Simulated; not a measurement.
**Cu on a SiC(100) slab cut from the P6_3mc phase: a probe moved over the surface at fixed height**

A grid of calculations on Cu on a SiC(100) slab cut from the P6_3mc phase (16 atoms of substrate and one adsorbate in a 2 × 1 cell), to see where the energy is lowest and how it rises around there.

Computed with an electronic-structure code (DFT PBE+D3(BJ), scalar-relativistic, plane waves, PAW, unless a step's input says otherwise).

2 further runs of the same task are left out: 2 set aside as unsound or not needed. Runs told in other sessions of the task aren't counted.

## Step 1: The structure to begin with

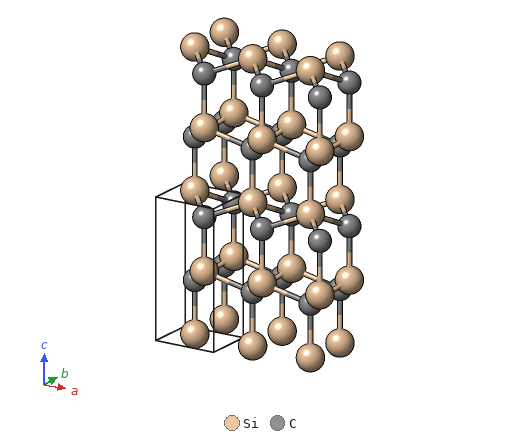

The starting structure, seen slightly off an axis (silicon light orange, carbon grey). 3×2×2 cells are drawn.

Coordinates:

```
CELL_PARAMETERS angstrom
3.06996 0.00000 0.00000
-1.53498 2.65866 0.00000
0.00000 0.00000 5.03818
ATOMIC_POSITIONS crystal
Si 0.33333 0.66667 0.00460
Si 0.66667 0.33333 0.50460
C 0.33333 0.66667 0.38040
C 0.66667 0.33333 0.88040
```

This cell was relaxed beforehand with the same method: volume 10.28 Å³/atom, gap on the mesh 2.27 eV.

## Step 2: Plan of the scan

Atoms count from 1 in the order of the input.

Cu is moved over the surface cell at a fixed height above a rigid substrate; the origin of the map has the adsorbate above C15; the height is held at 2.80 Å.

The axes are (1) position of Cu17 along the first surface vector, from above C15: 6 values from 0.000 to 0.833, periodic; (2) position of Cu17 along the second surface vector, from above C15: 6 values from 0.000 to 0.833, periodic.

Nothing else is relaxed. Points are written as (first, second).

The two vectors of the plane (Å): (3.070, 0.000, 0.000); (0.000, 5.038, 0.000).

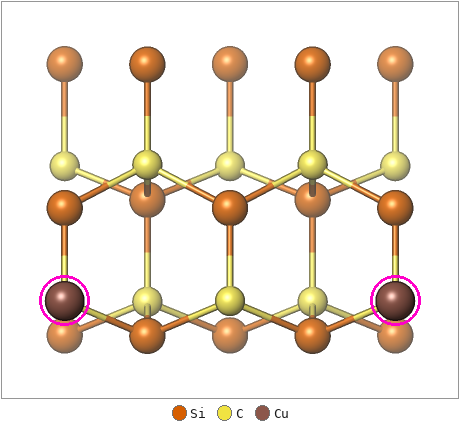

The geometry at (0/6, 0/6) of the map's two axes. Rings mark the moved atoms.

Below, 6 of the grid's runs; all are launched alike.

## Step 3: The run at (0/6, 0/6) of the map's two axes

A dipole layer in the vacuum cancels the field that periodic copies would set up if the slab's two faces differ.

File input.yaml:

```yaml
crystal:
  lattice:
    - [6.1399130002, 0.0, 0.0]
    - [0.0, 5.038179463, 0.0]
    - [0.0, 0.0, 20.5689664841]
  atoms:
    - { symbol: Si, position: [0.0, 0.99540062, 0.1944677193] }
    - { symbol: Si, position: [0.5, 0.99540062, 0.1944677193] }
    - { symbol: C, position: [0.0, 0.61959938, 0.1944677193] }
    - { symbol: C, position: [0.5, 0.61959938, 0.1944677193] }
    - { symbol: Si, position: [0.25, 0.49540062, 0.2375530199] }
    - { symbol: Si, position: [0.75, 0.49540062, 0.2375530199] }
    - { symbol: C, position: [0.25, 0.11959938, 0.2375530199] }
    - { symbol: C, position: [0.75, 0.11959938, 0.2375530199] }
    - { symbol: Si, position: [0.25, 0.993864122, 0.3280224332] }
    - { symbol: Si, position: [0.75, 0.993864122, 0.3280224332] }
    - { symbol: C, position: [0.25, 0.6246697045, 0.3281616961] }
    - { symbol: C, position: [0.75, 0.6246697045, 0.3281616961] }
    - { symbol: Si, position: [0.0, 0.4648708404, 0.3547612937] }
    - { symbol: Si, position: [0.5, 0.4648708404, 0.3547612937] }
    - { symbol: C, position: [0.0, 0.1223800478, 0.3631182194] }
    - { symbol: C, position: [0.5, 0.1223800478, 0.3631182194] }
    - { symbol: Cu, position: [0.0, 0.1223800478, 0.4992456229], spin: 1.0 }
basis:
  ecutwfc: 420
kpoints:
  mp_grid: { grid: [5, 5, 1] }
hamiltonian:
  xc: pbe
  pseudopotentials: { kind: paw, paw: { folder: soft_1 } }
  dispersion: d3bj
scf:
  occupations: { method: gaussian, width: 0.05 }
output:
  forces: true
  eigenvalues: true
  populations: true
magnetization:
  spin_polarized: true
efield:
  axis: 3
  dipole_correction: true
  ramp_width: 0.04
```

On the command line:

```
$ dft run input.yaml --threads 4 --pin off --max-ram 12288MiB --backend cpu --events-out ev --progress --plain --runs-dir out
```

The log of the run:

```text
Warning: RAYON_NUM_THREADS=4 ignored (pool sized by the plan → 4); use --threads N
Engine: dft, aarch64-unknown-linux-gnu
Pseudopotentials: kind: paw
Pseudopotential: Si, paw, valence charge 4, recommended cutoff 420 eV (normal), <dir>
Pseudopotential: C, paw, valence charge 4, recommended cutoff 420 eV (normal), <dir>
Pseudopotential: Cu, paw, valence charge 19, recommended cutoff 420 eV (normal), <dir>
Functional definition: PBE
  parameter kappa = 0.804
  parameter beta = 0.06672455060314922
  exchange = pbe_x(kappa = kappa, mu = beta*pi^2/3)
  correlation = pbe_c(beta = beta)
Crystal: 17 atoms, lattice volume = 636.280 Å³
Basis set: ecut = 420 eV, 12469 PW (Γ), exchange–correlation on 90×72×288 points (8 copies of the dense FFT grid, shifted against one another)
Bands: 59, of which v1, the nominal top of the filled ones, is band 42 counted from 1 (41 counted from 0)
Symmetry: 2 space group operations
k-points: 9 of 25 (time reversal used)
Non-local potential: Si, projectors of the file, l = 0: 2, l = 1: 2, l = 2: 1
Non-local potential: C, projectors of the file, l = 0: 2, l = 1: 2, l = 2: 1
Non-local potential: Cu, projectors of the file, l = 0: 3, l = 1: 2, l = 2: 3, l = 3: 1
PAW form: soft (Blöchl's): semilocal exchange-correlation on the pseudo side does not see the compensation charge
PAW one-centre angular grid: Si, 110 points (default); XC on 64 Gauss nodes
PAW one-centre angular grid: C, 110 points (default); XC on 64 Gauss nodes
PAW one-centre angular grid: Cu, 590 points (default); XC on 64 Gauss nodes
Initial density: superposition of atomic densities (neutral atoms: chi_scale 0, normalization atom)
Starting moments: Σ|m| = 1 μB on 1 of 17 sites
Initial wavefunctions: pseudopotential atomic-orbital guess
Functional: x = pbe(κ = 0.804, μ = 0.2195149727645171), c = pbe(β = 0.06672455060314922)
SCF iter   1: F=—  HF=-13739.201531 eV  |F-HF|=—  |Δ(HF+E_count)|=         —  Δρ=1.80e-1 (↑5.79e-2 ↓1.80e-1)  dr2=6.09e2  dr2_m=2.72e1  M=4.273 μB ∫|m|=4.840 μB  β_m=1.00  ethr=3.10e-3  p=0.000 e·Å  D=3.64e-7 V/Å  ΔV_dip=-0.00 eV  dr2_dipole=1.34e2  V_vac-E_F(+/−)=5.37/5.37 eV  ⟨swp⟩=11.0  Hψ=6708  notcnv=0  defer=31
efield: sawtooth ramp at fractional position 0.8269 (placed from the atoms, in the widest stretch of the axis that holds none; the zero of the levels goes with the place), width 0.0400; the density the first Hamiltonian is built on has a dipole p = 0.000 e·Å; the dipole correction subtracts the counter field D = 3.64e-7 V/Å, which shifts the + side's vacuum level by -0.00 eV against the − side's; the planar-averaged density in the ramp window peaks in size at 4.4e-6 e/Å³
preconditioner: auto → LDOS  [metal: Δε(μ)=0.012 eV  Ē_g=10.814 eV  σ=0.050 eV  W_gap=0.13  n_scr=80 (ndim 8)  ℏωp=12.7 eV  f_vac=0.573  D(μ)=11.70/eV (n_scr^D=66)]
spin=Collinear: LDOS preconditioning applied to the charge; magnetization (m = ρ↑ − ρ↓) channel mixes plain (no charge-response kernel on spin).
SCF iter   2: F=—  HF=-13713.016328 eV  |F-HF|=—  |Δ(HF+E_count)|=    2.62e1  Δρ=8.26e-2 (↑8.26e-2 ↓4.52e-2)  dr2=1.12e2  dr2_m=1.55e1  M=1.959 μB ∫|m|=2.219 μB  β_m=0.30  ethr=3.10e-3  p=0.079 e·Å  D=2.26e-2 V/Å  ΔV_dip=-0.46 eV  dr2_dipole=2.38e1  V_vac-E_F(+/−)=5.30/5.77 eV  ⟨swp⟩=3.6  Hψ=2296  notcnv=0  defer=197  κ⁻¹=1.0e0(r=1)
SCF iter   3: F=—  HF=-13709.560078 eV  |F-HF|=—  |Δ(HF+E_count)|=    3.46e0  Δρ=7.50e-2 (↑6.53e-2 ↓7.50e-2)  dr2=1.42e1  dr2_m=2.70e1  M=0.887 μB ∫|m|=0.972 μB  β_m=0.30  ethr=3.10e-3  p=0.195 e·Å  D=5.56e-2 V/Å  ΔV_dip=-1.14 eV  dr2_dipole=8.13e-2  V_vac-E_F(+/−)=4.75/5.89 eV  ⟨swp⟩=3.4  Hψ=2170  notcnv=0  defer=215  κ⁻¹=2.4e-2(r=2)
SCF iter   4: F=—  HF=-13710.512815 eV  |F-HF|=—  |Δ(HF+E_count)|=   9.53e-1  Δρ=5.33e-2 (↑4.57e-2 ↓5.33e-2)  dr2=4.01e0  dr2_m=1.39e1  M=0.988 μB ∫|m|=1.042 μB  β_m=0.30  ethr=3.10e-3  p=0.156 e·Å  D=4.42e-2 V/Å  ΔV_dip=-0.91 eV  dr2_dipole=3.25e-1  V_vac-E_F(+/−)=4.59/5.50 eV  ⟨swp⟩=3.4  Hψ=2089  notcnv=0  defer=214  κ⁻¹=8.6e-3(r=3)
SCF iter   5: F=—  HF=-13711.684345 eV  |F-HF|=—  |Δ(HF+E_count)|=    1.17e0  Δρ=3.87e-2 (↑3.21e-2 ↓3.87e-2)  dr2=1.01e0  dr2_m=7.22e0  M=0.998 μB ∫|m|=1.040 μB  β_m=0.30  ethr=3.10e-3  p=0.094 e·Å  D=2.67e-2 V/Å  ΔV_dip=-0.55 eV  dr2_dipole=2.30e-1  V_vac-E_F(+/−)=4.47/5.02 eV  ⟨swp⟩=3.4  Hψ=1976  notcnv=0  defer=219  κ⁻¹=1.3e-3(r=4)
SCF iter   6: F=—  HF=-13712.364798 eV  |F-HF|=—  |Δ(HF+E_count)|=   6.80e-1  Δρ=2.84e-2 (↑2.24e-2 ↓2.84e-2)  dr2=4.42e-1  dr2_m=3.74e0  M=0.984 μB ∫|m|=1.018 μB  β_m=0.30  ethr=1.21e-3  p=0.065 e·Å  D=1.84e-2 V/Å  ΔV_dip=-0.38 eV  dr2_dipole=9.00e-2  V_vac-E_F(+/−)=4.41/4.79 eV  ⟨swp⟩=2.4  Hψ=1522  notcnv=0  defer=219  κ⁻¹=6.2e-5(r=5)
SCF iter   7: F=—  HF=-13712.603528 eV  |F-HF|=—  |Δ(HF+E_count)|=   2.39e-1  Δρ=2.03e-2 (↑1.62e-2 ↓2.03e-2)  dr2=2.27e-1  dr2_m=1.94e0  M=0.947 μB ∫|m|=0.975 μB  β_m=0.76  ethr=5.33e-4  p=0.056 e·Å  D=1.61e-2 V/Å  ΔV_dip=-0.33 eV  dr2_dipole=4.13e-2  V_vac-E_F(+/−)=4.38/4.71 eV  ⟨swp⟩=2.2  Hψ=1193  notcnv=0  defer=220
Mixer restart at iter 7: flushing history
spin-set hold released at iteration 7 (site moments contracting): the magnetisation degrees of freedom join the quasi-Newton model from the next iteration; the mixer history was flushed
SCF iter   8: F=—  HF=-13712.811905 eV  |F-HF|=—  |Δ(HF+E_count)|=   2.08e-1  Δρ=5.28e-3 (↑5.28e-3 ↓4.54e-3)  dr2=3.82e-2  dr2_m=1.35e-1  M=0.865 μB ∫|m|=0.892 μB  β_m=0.36  ethr=2.73e-4  p=0.060 e·Å  D=1.70e-2 V/Å  ΔV_dip=-0.35 eV  dr2_dipole=6.74e-3  V_vac-E_F(+/−)=4.33/4.68 eV  ⟨swp⟩=2.0  Hψ=1681  notcnv=0  defer=220
density mixer auto → msr1: a metal under ldos (density of states about μ 0.65 of a free-electron gas's, 80 screened modes)
SCF iter   9: F=—  HF=-13712.821796 eV  |F-HF|=—  |Δ(HF+E_count)|=   9.89e-3  Δρ=1.62e-3 (↑9.19e-4 ↓1.62e-3)  dr2=3.84e-2  dr2_m=1.32e-3  M=0.821 μB ∫|m|=0.850 μB  β_m=0.46  ethr=4.60e-5  p=0.060 e·Å  D=1.70e-2 V/Å  ΔV_dip=-0.35 eV  dr2_dipole=1.21e-3  V_vac-E_F(+/−)=4.32/4.67 eV  ⟨swp⟩=2.5  Hψ=2071  notcnv=0  defer=217
[... 12 lines left out ...]
SCF iter  22: F=-13712.876285 eV  HF=-13712.876344 eV  |F-HF|=5.95e-5  |Δ(HF+E_count)|=   6.43e-5  Δρ=7.81e-5 (↑5.60e-5 ↓7.81e-5)  dr2=7.59e-5  dr2_m=1.18e-5  M=0.983 μB ∫|m|=1.053 μB  β_m=0.62  ethr=7.21e-8  p=0.076 e·Å  D=2.17e-2 V/Å  ΔV_dip=-0.45 eV  dr2_dipole=1.62e-5  V_vac-E_F(+/−)=4.23/4.68 eV  ⟨swp⟩=3.4  Hψ=2257  notcnv=0  defer=211
SCF iter  23: F=-13712.876333 eV  HF=-13712.876385 eV  |F-HF|=5.24e-5  |Δ(HF+E_count)|=   4.10e-5  Δρ=5.32e-5 (↑5.32e-5 ↓4.87e-5)  dr2=5.77e-5  dr2_m=6.90e-6  M=0.986 μB ∫|m|=1.060 μB  β_m=0.50  ethr=7.21e-8  p=0.076 e·Å  D=2.17e-2 V/Å  ΔV_dip=-0.45 eV  dr2_dipole=1.51e-5  V_vac-E_F(+/−)=4.24/4.68 eV  ⟨swp⟩=2.1  Hψ=1617  notcnv=0  defer=211
SCF iter  24: F=-13712.876430 eV  HF=-13712.876430 eV  |F-HF|=1.42e-7  |Δ(HF+E_count)|=   4.45e-5  Δρ=1.22e-5 (↑1.22e-5 ↓8.74e-6)  dr2=2.56e-6  dr2_m=3.72e-7  M=0.991 μB ∫|m|=1.075 μB  β_m=0.60  ethr=6.95e-8  p=0.077 e·Å  D=2.18e-2 V/Å  ΔV_dip=-0.45 eV  dr2_dipole=2.76e-8  V_vac-E_F(+/−)=4.24/4.69 eV  ⟨swp⟩=2.6  Hψ=1513  notcnv=0  defer=211
SCF iter  25: F=-13712.876425 eV  HF=-13712.876426 eV  |F-HF|=1.37e-6  |Δ(HF+E_count)|=   3.52e-6  Δρ=1.54e-5 (↑1.26e-5 ↓1.54e-5)  dr2=2.57e-6  dr2_m=1.06e-6  M=0.992 μB ∫|m|=1.081 μB  β_m=0.60  ethr=3.08e-9  p=0.077 e·Å  D=2.19e-2 V/Å  ΔV_dip=-0.45 eV  dr2_dipole=1.37e-6  V_vac-E_F(+/−)=4.24/4.69 eV  ⟨swp⟩=3.0  Hψ=2118  notcnv=0  defer=211
SCF iter  26: F=-13712.876430 eV  HF=-13712.876430 eV  |F-HF|=7.89e-7  |Δ(HF+E_count)|=   4.27e-6  Δρ=5.35e-6 (↑5.35e-6 ↓5.20e-6)  dr2=1.00e-6  dr2_m=1.22e-7  M=0.991 μB ∫|m|=1.075 μB  β_m=0.53  ethr=3.08e-9  p=0.077 e·Å  D=2.18e-2 V/Å  ΔV_dip=-0.45 eV  dr2_dipole=3.34e-7  V_vac-E_F(+/−)=4.24/4.69 eV  ⟨swp⟩=3.0  Hψ=2019  notcnv=0  defer=211
SCF iter  27: F=-13712.876431 eV  HF=-13712.876431 eV  |F-HF|=9.26e-8  |Δ(HF+E_count)|=   6.67e-7  Δρ=2.35e-6 (↑1.73e-6 ↓2.35e-6)  dr2=1.31e-7  dr2_m=1.80e-8  M=0.991 μB ∫|m|=1.076 μB  β_m=0.58  ethr=1.21e-9  p=0.077 e·Å  D=2.18e-2 V/Å  ΔV_dip=-0.45 eV  dr2_dipole=4.72e-8  V_vac-E_F(+/−)=4.24/4.69 eV  ⟨swp⟩=2.2  Hψ=1424  notcnv=0  defer=211
SCF iter  28: F=-13712.876431 eV  HF=-13712.876431 eV  |F-HF|=4.92e-9  |Δ(HF+E_count)|=   1.22e-7  Δρ=6.73e-7 (↑5.20e-7 ↓6.73e-7)  dr2=4.94e-9  dr2_m=1.56e-9  M=0.991 μB ∫|m|=1.076 μB  β_m=0.63  ethr=1.20e-10  p=0.077 e·Å  D=2.18e-2 V/Å  ΔV_dip=-0.45 eV  dr2_dipole=1.65e-10  V_vac-E_F(+/−)=4.24/4.69 eV  ⟨swp⟩=26.9  Hψ=9287  notcnv=0
SCF iter  29: F=-13712.876431 eV  HF=-13712.876431 eV  |F-HF|=2.37e-9  |Δ(HF+E_count)|=   7.92e-9  Δρ=3.84e-7 (↑3.84e-7 ↓2.89e-7)  dr2=3.61e-9  dr2_m=4.99e-10  M=0.991 μB ∫|m|=1.076 μB  β_m=0.82  ethr=5.95e-12  p=0.077 e·Å  D=2.18e-2 V/Å  ΔV_dip=-0.45 eV  dr2_dipole=1.67e-9  V_vac-E_F(+/−)=4.24/4.69 eV  ⟨swp⟩=5.1  Hψ=3005  notcnv=0
SCF iter  30: F=-13712.876431 eV  HF=-13712.876431 eV  |F-HF|=4.22e-9  |Δ(HF+E_count)|=   3.40e-9  Δρ=3.00e-7 (↑3.00e-7 ↓2.61e-7)  dr2=3.99e-9  dr2_m=1.37e-10  M=0.991 μB ∫|m|=1.076 μB  β_m=0.64  ethr=4.35e-12  p=0.077 e·Å  D=2.18e-2 V/Å  ΔV_dip=-0.45 eV  dr2_dipole=1.08e-9  V_vac-E_F(+/−)=4.24/4.69 eV  ⟨swp⟩=4.1  Hψ=2862  notcnv=0
SCF iter  31: F=-13712.876431 eV  HF=-13712.876431 eV  |F-HF|=9.82e-11  |Δ(HF+E_count)|=  2.71e-10  Δρ=1.03e-7 (↑1.03e-7 ↓7.32e-8)  dr2=1.66e-10  dr2_m=2.79e-11  M=0.991 μB ∫|m|=1.076 μB  ethr=4.35e-12  p=0.077 e·Å  D=2.18e-2 V/Å  ΔV_dip=-0.45 eV  dr2_dipole=5.65e-11  V_vac-E_F(+/−)=4.24/4.69 eV  ⟨swp⟩=4.4  Hψ=2861  notcnv=0
SCF 1 converged in 31 iterations: F = -13712.876431 eV  dr2 = 1.66e-10
at 2 of the mixer's solves, the last at iteration 16, it left a direction of its history that read negative out of its fit and stepped the other way along it
SCF converged after 31 iterations
Magnetization: 0.9913 μB (41.9957 up, 41.0043 down)
Absolute magnetization: 1.1002 μB (∫|ρ↑−ρ↓|, with the PAW one-centre terms)
Spin contamination: 0.0123 ħ² per cell (⟨S²⟩ above its minimum at these occupations)
Per-site moments (μB) at R_I (Å): [(0.00973450659032371, 0.7753562034829279), (0.03829642723409682, 0.7753562034829279), (-0.0011835761974702706, 0.7753562034829279), (-0.007226848755294749, 0.7753562034829279), (0.0012771133925865963, 0.7753562034829279), (0.0012771133925865825, 0.7753562034829279), (0.00479697413015068, 0.7753562034829279), (0.004796974130150692, 0.7753562034829279), (0.0019916347220801907, 0.7489474907699863), (0.0019916347220801755, 0.7489474907699863), (-0.0005266825729159179, 0.7497616013981414), (-0.0005266825729159153, 0.7497616013981414), (0.0036418650857941806, 0.7153041840843902), (0.0009709879366010068, 0.7153041840843902), (0.04357125489809918, 0.7153041840843902), (0.008001162037444744, 0.7153041840843902), (0.2290345073457258, 1.1550000000656109)]
Free energy (F): -13712.876431 eV
Harris-Foulkes:  -13712.876431 eV  (|F-HF|=9.82e-11)
Internal energy: -13712.871849 eV  (E = F + TS)
E sigma→0 (E₀):  -13712.874140 eV
Entropy (-TS):   -0.004582 eV (-0.270 meV/atom)
Fermi energy:    -0.101911 eV
Dipole field:    D = 0.021839 V/Å  (p = 0.076793 e·Å, saw-weighted, corrected)
Work function:   Φ+ = 4.2367 eV   Φ− = 4.6860 eV
Levels:          The Fermi level and band energies are counted from a zero that moves with the ramp; work functions are not
--- Per-component energies (eV) ---
  E_band       = -1078.640227
  E_kinetic    = 1301.902033
  E_local      = -35104.474788  (includes V_loc(G=0)·N_el)
  E_nonlocal   = 1277.383823
  E_hartree    = 16613.607677
  E_xc         = -898.268790
  E_vxc        = -936.346723  (∫ρ·V_xc dr)
  E_paw        = -6722.883973  (= ΣΔE_a)
  E_vpaw       = -844.951420  (= ΣTr[D̂ρ^β])
  E_aug_tail   = 0.001414  (compensation charges beyond the density's cutoff)
  E_efield     = 0.000839  (sawtooth field / dipole correction)
  E_vefield    = 0.629941  (∫n·V_field dr)
  E_ewald      = 9823.417561
  E_disp       = -3.557644  (pairwise vdW)
  E_smearing   = -0.004582  (= −TS)
  E_closure    = 0.000000  (closes the sum)
  Σ components = -13712.876431   (vs F -13712.876431, Δ=0.00e0)
--- Forces (eV/Å), atoms counted from 1 ---
  atom   1  Si     0.00000000    -2.19692592     2.11214787
  atom   2  Si     0.00000000    -1.99748410     1.75827323
  atom   3  C      0.00000000     1.24239265     1.34525993
  atom   4  C      0.00000000     1.06333701     1.44728354
  atom   5  Si     0.07986058     0.69417066    -2.64138552
  atom   6  Si    -0.07986058     0.69417066    -2.64138552
  atom   7  C     -0.11887529     0.24961169    -0.63407122
  atom   8  C      0.11887529     0.24961169    -0.63407122
  atom   9  Si     0.30715483    -0.15268136    -0.29466039
  atom  10  Si    -0.30715483    -0.15268136    -0.29466039
  atom  11  C     -0.12765027    -0.04535508     0.16389249
  atom  12  C      0.12765027    -0.04535508     0.16389249
  atom  13  Si     0.00000000     0.71534415     0.22358810
  atom  14  Si     0.00000000     0.05758026     0.06790727
  atom  15  C      0.00000000    -0.39395600     0.91010053
  atom  16  C      0.00000000    -0.04976966     0.10269468
  atom  17  Cu     0.00000000     0.06799749    -1.15479976
  max |Σ_I F_I| component: 7.69e-6 eV/Å
--- Band table (eV; the first three rows and the last of 18) ---
  k-point 0 ↑: bands = ["-110.9373", "-68.4024", "-68.3924", "-68.3139", "-16.2426", "-14.1547", "-13.7363", "-12.7596", "-12.5875", "-11.7980", "-11.2572", "-10.9488", "-9.4834", "-8.4827", "-8.3252", "-8.2300", "-7.1684", "-6.8839", "-6.7095", "-6.4380", "-5.5818", "-5.3495", "-5.0091", "-4.9395", "-4.4620", "-4.2584", "-3.9693", "-2.9054", "-2.8452", "-2.8282", "-2.4274", "-2.3366", "-2.0587", "-1.5633", "-1.3871", "-1.2946", "-1.2628", "-1.2478", "-1.2054", "-0.9575", "-0.8661", "-0.4304", "0.2235", "0.4285", "1.6988", "1.8423", "2.4703", "2.8758", "3.2918", "3.3560", "3.5886", "3.9157", "4.1298", "4.2117", "4.4231", "4.7051", "4.9721", "5.0788", "5.3412"]
[... 3 lines left out ...]
--- Löwdin populations: 17 sites ---
  site symbol       q [e]    m [muB]
     0     Si      3.0929     0.0442
     1     Si      3.1255     0.2036
     2      C      4.8274    -0.0037
     3      C      4.8271    -0.0246
     4     Si      3.0172     0.0067
     5     Si      3.0172     0.0067
     6      C      4.9029     0.0030
     7      C      4.9029     0.0030
     8     Si      2.9316     0.0063
     9     Si      2.9316     0.0063
    10      C      4.9432    -0.0008
    11      C      4.9432    -0.0008
    12     Si      2.9775     0.0202
    13     Si      2.9719     0.0067
    14      C      4.9354     0.0804
    15      C      4.9226     0.0139
    16     Cu     18.8926     0.5981
  spilling = 0.010089 (of n_electrons = 83.000000)
```

Wall time 71 s (4 threads of Arm Neoverse V1, shared host); peak memory 1.4 GiB.

Read from this run: work function 4.24 eV (top face), 4.69 eV (bottom face); gap on the mesh 0.03 eV, too small against the smearing to count; dipole along +c 0.077 e·Å per cell.

## Step 4: Point (0/6, 2/6) of the map's two axes

input.yaml: that of step 3 with these lines changed.

```diff
@@ -22,3 +22,3 @@
     - { symbol: C, position: [0.5, 0.1223800478, 0.3631182194] }
-    - { symbol: Cu, position: [0.0, 0.1223800478, 0.4992456229], spin: 1.0 }
+    - { symbol: Cu, position: [0.0, 0.4557133811, 0.4992456229], spin: 1.0 }
 basis:
```

On the command line:

```
$ dft run input.yaml --threads 4 --pin off --max-ram 12288MiB --backend cpu --events-out ev --progress --plain --runs-dir out
```

The log of the run, shortened:

```text
[...]
SCF converged after 23 iterations
Magnetization: 0.9992 μB (41.9996 up, 41.0004 down)
Absolute magnetization: 1.1045 μB (∫|ρ↑−ρ↓|, with the PAW one-centre terms)
Spin contamination: 0.0065 ħ² per cell (⟨S²⟩ above its minimum at these occupations)
[...]
Free energy (F): -13712.952507 eV
[...]
E sigma→0 (E₀):  -13712.952466 eV
Entropy (-TS):   -0.000084 eV (-0.005 meV/atom)
Fermi energy:    -0.423201 eV
[...]
     4     Si      3.0151    -0.0002
     5     Si      3.0151    -0.0002
     6      C      4.8994     0.0136
     7      C      4.8994     0.0136
     8     Si      2.9314    -0.0009
     9     Si      2.9314    -0.0009
    10      C      4.9432     0.0126
    11      C      4.9432     0.0126
    12     Si      3.0539    -0.0057
    13     Si      2.9665    -0.0030
    14      C      4.8875     0.2040
    15      C      4.9141     0.0116
    16     Cu     18.9181     0.6449
  spilling = 0.009979 (of n_electrons = 83.000000)
```

Run time: 61 s. Hardware: 4 threads of Arm Neoverse V1, shared host; peak memory 1.4 GiB.

From the log: gap on the mesh 0.18 eV (a mesh can miss band crossings, so it may be none); dipole along +c 0.094 e·Å per cell.

[end of part 1 of 4]
